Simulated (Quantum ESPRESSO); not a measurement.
# How the atoms of Si vibrate

Si, cubic, space group Fd3̄m (No. 227), with a = 5.401 Å. The arrows show how the atoms move in one of the vibrations at the zone centre; half a period later all arrows turn round. Modes computed with LDA in Quantum ESPRESSO (a plane-wave cutoff of 680 eV and 8 × 8 × 8 k-points), at the computed lattice constants.

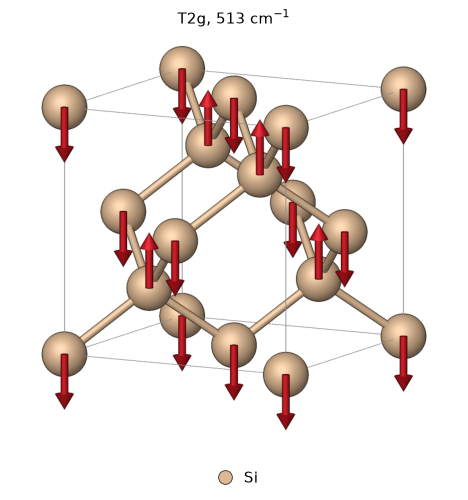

The T2g mode at 513 cm⁻¹ is threefold, so the motion can also point elsewhere.

The crystal structure behind this run, an ordinary form of Si, was measured under non-ambient conditions.

Measured cost of this study's runs, whether or not they are used above (LDA, Si, 2 atoms, k-mesh 8×8×8, cutoff 50 Ry), on shared hosts:

| program | run | hardware | wall time |
| --- | --- | --- | --- |
| Quantum ESPRESSO's pw.x | SCF | 4 MPI ranks of Arm Neoverse N1 | 5.9 s |
| Quantum ESPRESSO's ph.x | phonons by linear response | 4 MPI ranks of Arm Neoverse N1 | 65 s |
| Quantum ESPRESSO's dynmat.x | zone-centre modes, IR and Raman | 1 thread of Arm Neoverse N1 | 0.49 s |

Each time is that of one step. Some steps read the files of earlier runs, which need not all be listed here.

[This study's Quantum ESPRESSO runs used version 7.5.]
